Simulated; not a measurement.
# The vacancy V_B in BP (F-43m) at charge 0, part 2 of 3

One charge state (0) of a vacancy in BP (F-43m), run in a cell of 64 host atoms with 1 B taken out.

Plane-wave PAW DFT, r2SCAN; relaxation and single points of a defect supercell.

So far: The structure; Geometry, r2SCAN.

## 2. Geometry, r2SCAN (continued)

Level of this step: plane-wave PAW DFT, r2SCAN; relaxation of all atoms of a defect supercell.

The steps of the relaxation:

```csv
step,energy less that of the first step (eV),largest force component (eV/Å)
1,0.0000,1.6904
2,-1.2614,0.9204
3,-1.6510,0.0216
4,-1.6510,0.0216
5,-1.6513,0.0011
```

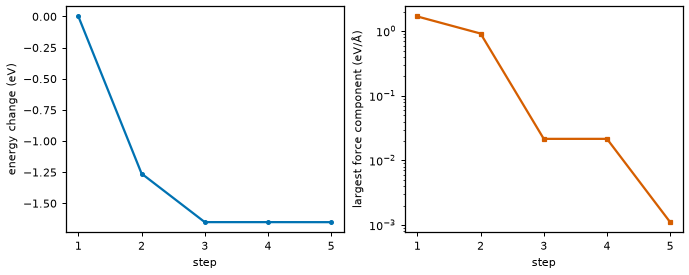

Energy and largest force along the relaxation.

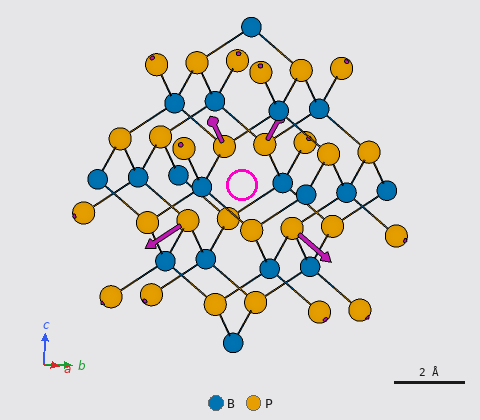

Displacements in the relaxation from the typed sites near the centre, exaggerated, the mean shift taken out; the longest in the cell stands for 0.07 Å. A ring marks the centre wherever it is empty.

The atoms that moved most (Å, from the sites as typed, ahead of the random displacement, the mean shift of all atoms taken out):

```csv
atom,dx,dy,dz,length
P8,-0.042,-0.042,0.042,0.072
P46,0.042,0.042,0.042,0.072
P31,-0.041,0.042,-0.041,0.072
P53,0.041,-0.041,-0.041,0.072
P54,0.002,-0.004,-0.004,0.006
P7,-0.002,-0.004,0.004,0.006
P55,0.004,-0.004,-0.002,0.006
P5,-0.004,-0.002,0.004,0.006
```

The largest force component ends at 0.0011 eV/Å, within the tolerance of 0.01 eV/Å. The energy fell by 1.65 eV, counted from the randomly displaced start.

Neighbours of the ideal centre at the end:

```csv
atom,distance (Å)
P53,2.035
P46,2.035
P8,2.037
P31,2.038
B51,3.209
B44,3.209
B59,3.209
B58,3.210
B34,3.210
B42,3.211
B50,3.211
B57,3.211
B19,3.212
B12,3.212
B28,3.212
B27,3.212
```

## 3. Single point

Defect states can disperse in a cell of this size, so the energy is taken again at a 2×2×2 shifted mesh, on the relaxed structure. This run also reports how far each state near the gap is spread, and the spin density at the nuclei.

The sampling is now a 2×2×2 shifted mesh.

The input, q0_M3.point/input.yaml:

```yaml
crystal:
  checkpoint: "../q0_M3.relax_smeared.run"
  host: checkpoint
basis:
  ecutwfc: 500
  xc_grid: 2
hamiltonian:
  xc: r2scan
kpoints:
  mp_grid: { grid: [2, 2, 2], shift: [0.5, 0.5, 0.5] }
magnetization:
  spin_polarized: true
  initial_magnetization: 3
  spin_locking: { lock_magnetization: hard }
scf:
  occupations: { method: fermi_dirac, width: 0.01 }
  max_iter: 60
output:
  forces: true
  eigenvalues: true
  charged_corrections:
    epsilon: 9.31
    static_epsilon: 9.42
    defect_position: [0.5, 0.5, 0.5]
  eigenstates: { localisation: true }
  populations: true
  efg: {}
  band_densities: [{ bands: [v1, v1] }, { bands: [c1, c1] }]
  write_density: true
  write_potential: true
  volumetric_format: npy
  elf: true
checkpoint:
  read: "../q0_M3.relax_smeared.run"
  write: "../q0_M3.point.run"
  compress: false
  write_wavefunctions: false
  write_every: 100000
```

Started as:

```console
$ dft run input.yaml --threads 4 --pin off --max-ram 9420MiB --backend cpu --events-out ev --progress --plain --runs-dir out
```

Numbers of over 12 decimals in the logs are rounded to 6 here.

Log:

```text
[...]
Warning: at least one further symmetry operation maps every atom of the structure, as the run holds it, onto an atom to within 1.49e-5 (fractional), and is not used: to satisfy it, and what else the atoms miss by up to 2.00e-5, twice [...]
[...]
crystal.checkpoint: the structure is that of <dir>, a `relax` run, at its step 5: its result, under r2scan at a charge of 0 e; 63 atoms read, 0 with a starting moment; crystal.structure_sha256 for this input is
[...]
Crystal: 63 atoms, lattice volume = 746.904 Å³
Basis set: ecut = 500 eV, 18949 PW (Γ), exchange–correlation on 144×144×144 points (8 copies of the dense FFT grid, shifted against one another)
Bands: 191, of which v1, the nominal top of the filled ones, is band 127 counted from 1 (126 counted from 0)
Symmetry: 1 space group operations
[...]
k-points: 4 of 8 (time reversal used)
[...]
Stability of the state it starts from, as read at its close in the collinear treatment: not read, because the mixer in use, unlike msr1, does not test its closes by its own steps (another_mixer); its run was given moments
Starting moments: Σ|m| = 3 μB on 63 of 63 sites; this step starts from the density that it was given
[...]
SCF iter  11: F=-29172.969917 eV  HF=-29172.969917 eV  |F-HF|=7.28e-12  |Δ(HF+E_count)|=   1.05e-8  Δρ=6.36e-7 (↑6.16e-7 ↓6.36e-7)  dr2=9.22e-9  dr2_τ=7.39e-10  dr2_m=1.96e-10  M=3.000 μB ∫|m|=3.219 μB  ethr=1.34e-11  ⟨swp⟩=9.0  Hψ=7795  notcnv=0
SCF 1 converged in 11 iterations: F = -29172.969917 eV  dr2 = 9.22e-9
[...]
this state was not tested for a lower state beside it, because the mixer in use, unlike msr1, does not test its closes by its own steps (another_mixer; see scf.mixing.algorithm and scf.lower_state_search)
SCF converged after 11 iterations
Magnetization: 3.0000 μB (128.0000 up, 125.0000 down)
Absolute magnetization: 3.2248 μB (∫|ρ↑−ρ↓|, with the PAW one-centre terms)
[...]
Per-site moments (μB) at R_I (Å): [(0.00251454, 0.811023), (-0.0010178, 0.809829), (-0.0010168, 0.809828), [... 60 left out ...]
Free energy (F): -29172.969917 eV
[...]
Internal energy: -29172.969917 eV  (E = F + TS)
E sigma→0 (E₀):  -29172.969917 eV
Fermi energy:    9.311518 (↑ 10.098082, ↓ 8.939730) eV
[...]
--- Forces (eV/Å), atoms counted from 1 ---
  atom   1  B      0.00018525     0.00004988    -0.00002334
  atom   2  B     -0.00296502     0.01545702    -0.01524604
  [... 5 atoms left out ...]
  atom   8  P      0.15292597     0.15331140    -0.15208982
  [... 22 atoms left out ...]
  atom  31  P      0.15135704    -0.15324673     0.15176375
  [... 2 atoms left out ...]
  atom  34  B      0.02357903    -0.00081966     0.00100211
  [... 7 atoms left out ...]
  atom  42  B     -0.02300760     0.00075144     0.00084458
  [... 1 atom left out ...]
  atom  44  B      0.00080419    -0.02444675     0.00080566
  [... 1 atom left out ...]
  atom  46  P     -0.15278500    -0.15206807    -0.15313034
  [... 4 atoms left out ...]
  atom  51  B      0.00039925    -0.00050684     0.02446821
  [... 1 atom left out ...]
  atom  53  P     -0.15193827     0.15160458     0.15112106
  [... 4 atoms left out ...]
  atom  58  B      0.00013336     0.00020273    -0.02403644
  atom  59  B      0.00020336     0.02431952    -0.00018384
  [... 4 atoms left out ...]
  max |Σ_I F_I| component: 8.14e-4 eV/Å
--- PAW observables at the nuclei: V_zz in 10²¹ V/m², potentials from the cell's mean, atoms counted from 1 ---
  [... 14 lines on atoms farther from the defect left out ...]
  atom   8  P  V_zz =    +1.892713   η = 0.0010   by run symmetry: allowed
            electrostatic potential = -1495.263903 V   contact ρ = 15993.652806 e/Å³   contact ρ_s (e/Å³): all electrons +2.901483, valence +2.502711
  [... 44 lines on atoms farther from the defect left out ...]
  atom  31  P  V_zz =    +1.891115   η = 0.0009   by run symmetry: allowed
[...]
atom  34  B  V_zz =    +0.143771   η = 0.2993   by run symmetry: allowed
[...]
atom  42  B  V_zz =    +0.143831   η = 0.2977   by run symmetry: allowed
[...]
atom  44  B  V_zz =    +0.143586   η = 0.3011   by run symmetry: allowed
[...]
atom  46  P  V_zz =    +1.892170   η = 0.0006   by run symmetry: allowed
[...]
atom  51  B  V_zz =    +0.143532   η = 0.3022   by run symmetry: allowed
[...]
atom  53  P  V_zz =    +1.889358   η = 0.0003   by run symmetry: allowed
[...]
atom  58  B  V_zz =    +0.143498   η = 0.2997   by run symmetry: allowed
[...]
atom  59  B  V_zz =    +0.143473   η = 0.3018   by run symmetry: allowed
[...]
--- Band table (eV; the first three rows and the last of 8) ---
[...]
[... further k-points left out ...]
--- Löwdin populations: 63 sites ---
  site symbol       q [e]    m [muB]
     0      B      3.6865     0.0033
     1      B      3.6888    -0.0022
  [... 5 atoms left out ...]
     7      P      4.4645     0.5418
  [... 22 atoms left out ...]
    30      P      4.4646     0.5417
  [... 2 atoms left out ...]
    33      B      3.6836     0.0067
  [... 7 atoms left out ...]
    41      B      3.6836     0.0067
  [... 1 atom left out ...]
    43      B      3.6836     0.0067
  [... 1 atom left out ...]
    45      P      4.4645     0.5418
  [... 4 atoms left out ...]
    50      B      3.6836     0.0067
  [... 1 atom left out ...]
    52      P      4.4647     0.5416
  [... 4 atoms left out ...]
    57      B      3.6836     0.0067
    58      B      3.6836     0.0067
  [... 4 atoms left out ...]
  spilling = 0.008476 (of n_electrons = 253.000000)
--- Band densities, each state counted as filled ---
  window                                       electrons  max residual (eV)  cut levels
  bands: [v1, v1]                    1.000000 + 1.000000             2.8e-4           8
  bands: [c1, c1]                    1.000000 + 1.000000             2.8e-4           8
```

Wall time 3.1 min (4 threads of Arm Neoverse V1, shared host); peak memory 4.1 GiB.

Under r2SCAN at a 2×2×2 shifted mesh the largest force component on this structure is 0.15 eV/Å, so it isn't at rest in these settings.

From eigenstates.tsv, first k-point; energies on the run's zero. The participation number counts the atoms that a state is spread over, of 63; bands count from 0.

```csv
spin,band,energy (eV),occupation,participation,largest share on,share
down,119,7.695,1.00,45.0,B1,0.06
down,120,7.695,1.00,45.0,B1,0.06
down,121,7.768,1.00,27.3,P31,0.09
down,122,7.873,1.00,54.8,B9,0.02
down,123,8.425,1.00,54.9,B41,0.03
down,124,8.425,1.00,54.9,B49,0.03
down,125,9.447,0.00,5.9,P8,0.39
down,126,10.070,0.00,8.4,P53,0.29
down,127,10.070,0.00,8.4,P46,0.29
down,128,11.068,0.00,60.2,B4,0.02
down,129,11.068,0.00,60.2,B3,0.02
up,122,7.838,1.00,55.0,B9,0.02
up,123,8.274,1.00,46.1,P46,0.07
up,124,8.274,1.00,46.1,P53,0.06
up,125,8.442,1.00,6.4,P8,0.37
up,126,9.169,1.00,14.0,P53,0.19
up,127,9.169,1.00,14.0,P46,0.22
up,128,11.027,0.00,60.6,B4,0.02
up,129,11.027,0.00,60.6,B3,0.02
up,130,11.116,0.00,59.4,P63,0.03
up,131,11.558,0.00,61.5,P8,0.02
up,132,11.575,0.00,61.5,P63,0.02
```

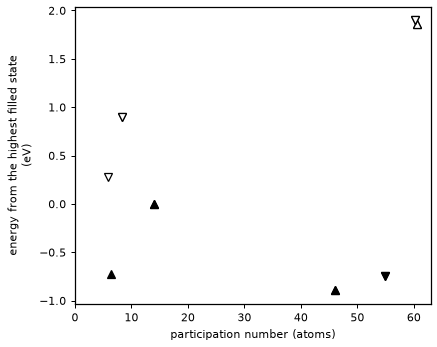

States next to the filling edge at the first k-point: energy against spread. Filled marks are occupied, open marks empty; triangles up and down are the spins.

Under r2SCAN at the first k-point of a 2×2×2 shifted mesh, the highest filled state is spin up, spread over 14 of 63 atoms, and the lowest empty one, 0.28 eV above it, is spin down, spread over 6 of 63 atoms.

Löwdin populations of the atoms near the centre, and their excess over far atoms of the same element, which can also hold differences between inequivalent host sites (the log counts sites from 0):

```csv
atom,distance from the centre (Å),electrons,excess
P53,2.03,4.465,0.226
P46,2.04,4.465,0.226
P8,2.04,4.465,0.226
P31,2.04,4.465,0.226
B51,3.21,3.684,-0.007
B44,3.21,3.684,-0.007
B59,3.21,3.684,-0.007
B58,3.21,3.684,-0.007
```

The largest moments in the atoms' spheres: P46 0.19, P8 0.19, P31 0.19, P53 0.19, B33 0.03, B9 0.03 μB.

Isotropic hyperfine couplings from the contact spin densities (Fermi contact term with core polarisation, no dipolar part), the largest:

```csv
atom,isotope,distance from the centre (Å),contact spin density (e/Å³),A (MHz)
P53,31P,2.03,2.90,259.7
P31,31P,2.04,2.90,259.6
P46,31P,2.04,2.90,259.6
P8,31P,2.04,2.90,259.6
P6,31P,4.95,0.340,30.4
P47,31P,4.95,0.340,30.4
P45,31P,4.95,0.340,30.4
P7,31P,4.95,0.340,30.4
P48,31P,4.95,0.340,30.4
P5,31P,4.95,0.340,30.4
```

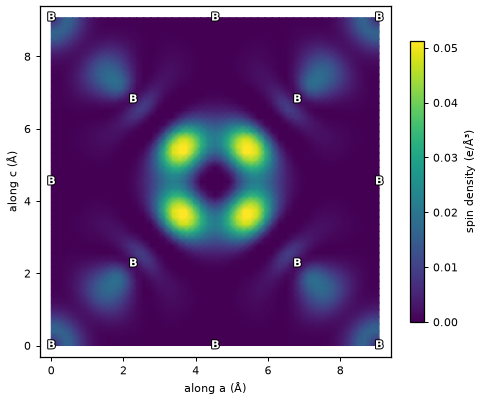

Spin density in the ac plane at fractional y = 0.500, through the centre, with atoms of B within 0.45 Å of it.

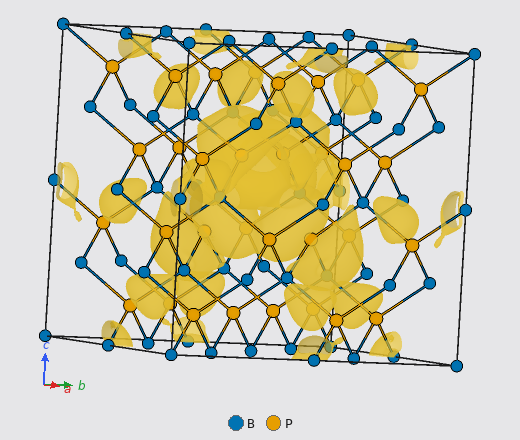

Surface of spin density = 0.011 e/Å³, which holds about 70 % of the integral of its size. Bonds to atoms that aren't drawn are left out.

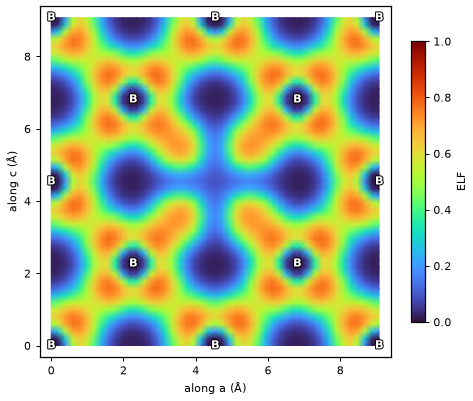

ELF in the ac plane at fractional y = 0.500, through the centre, with atoms of B within 0.45 Å of it. It is the smooth field of the valence electrons, not physical close to the nuclei.

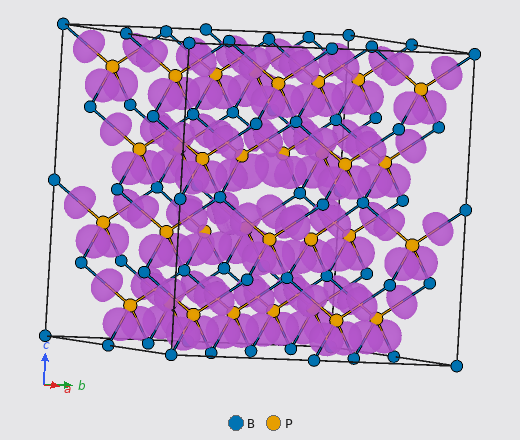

Surface of ELF = 0.85. Bonds to atoms that aren't drawn are left out.

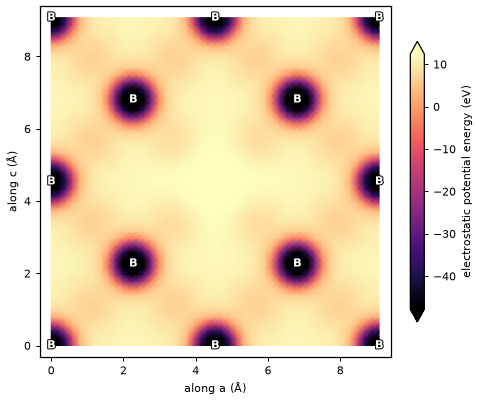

Electrostatic potential energy in the ac plane at fractional y = 0.500, through the centre, with atoms of B within 0.45 Å of it. With pseudopotentials it is smooth inside the atoms' cores, unlike the true potential.

(Part 2 of 3 ends here.)

[Logs are printed without paths, hosts, clocks, repeated set-up lines and the standing remarks that a program may print on its own settings, such as how far it seeks lower states.]

[Hosts, paths, dates, database ids (printed as entryN), source tags and the programs' standing remarks are cut or masked in the printed files.]

[A defect's name tells the site on which it was built; relaxed atoms can leave that site.]

[For some hosts the program warned that the k-mesh of the response run may be too coarse for force constants and the static dielectric constant; such warnings are not shown here.]
